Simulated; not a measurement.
The input:

```
crystal:
  lattice:
    - [4.5630604669, 0.0, 0.0]
    - [-2.2815302334, 3.9517262833, 0.0]
    - [0.0, 0.0, 10.2914208744]
  atoms:
    - { symbol: Hg, position: [0.3320017666, 0.3320017666, 0.0] }
    - { symbol: Hg, position: [0.0, 0.6679982334, 0.6666666667] }
    - { symbol: Hg, position: [0.6679982334, 0.0, 0.3333333333] }
    - { symbol: Te, position: [0.47089628, 0.47089628, 0.5] }
    - { symbol: Te, position: [0.0, 0.52910372, 0.1666666667] }
    - { symbol: Te, position: [0.52910372, 0.0, 0.8333333333] }
kpoints:
  mp_grid: { grid: [6, 6, 4] }
  band_path:
    path:
      - [0.0, 0.0, 0.0]
      - [0.5, 0.0, 0.0]
      - [0.3333333333, 0.3333333333, 0.0]
      - [0.0, 0.0, 0.5]
      - [0.5, 0.0, 0.5]
      - [0.3333333333, 0.3333333333, 0.5]
      - [0.0, 0.0, 0.05]
    npoints: 1
hamiltonian:
  xc: r2scan
scf:
  occupations: { method: fixed }
  n_extra_bands: 5
output:
  forces: true
  stress: true
  eigenvalues: true
```

Command:
```bash
dft run input.yaml --threads 4 --pin off --max-ram 4608MiB --backend cpu --events-out ev --progress --plain --runs-dir out
```

What will the density of states look like?

There is a gap; over the k points computed it is 0.75 eV (indirect; the smallest direct gap is 0.94 eV). The upper group of valence states starts about 5.5 eV under the valence-band top, with a gap beneath it; it holds about 18 electrons a cell. Within the window shown, the tallest peak of the filled states lies 7.0 eV under the valence-band top, at about 42 states per eV and cell.

Spin-orbit coupling is left out, which matters for Hg and Te.

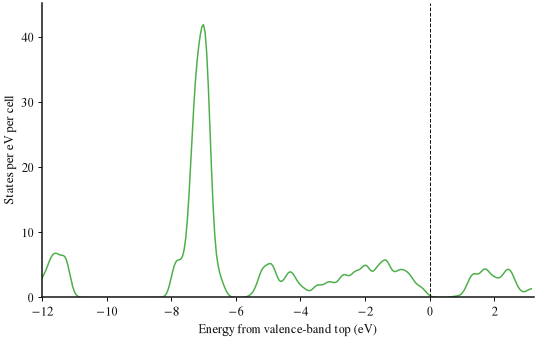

Density of states. Energies are counted from the top of the valence band. The curve is built from the levels of the k mesh with Gaussians 0.3 eV wide, which also blur the band edges.

Time and hardware: the r2SCAN single point behind this (6 atoms in its input) needed 32 s (wall time) on 4 threads of Intel Xeon at 2.5 GHz (Skylake/Cascade Lake). The host was shared with other jobs. The program was a development build.
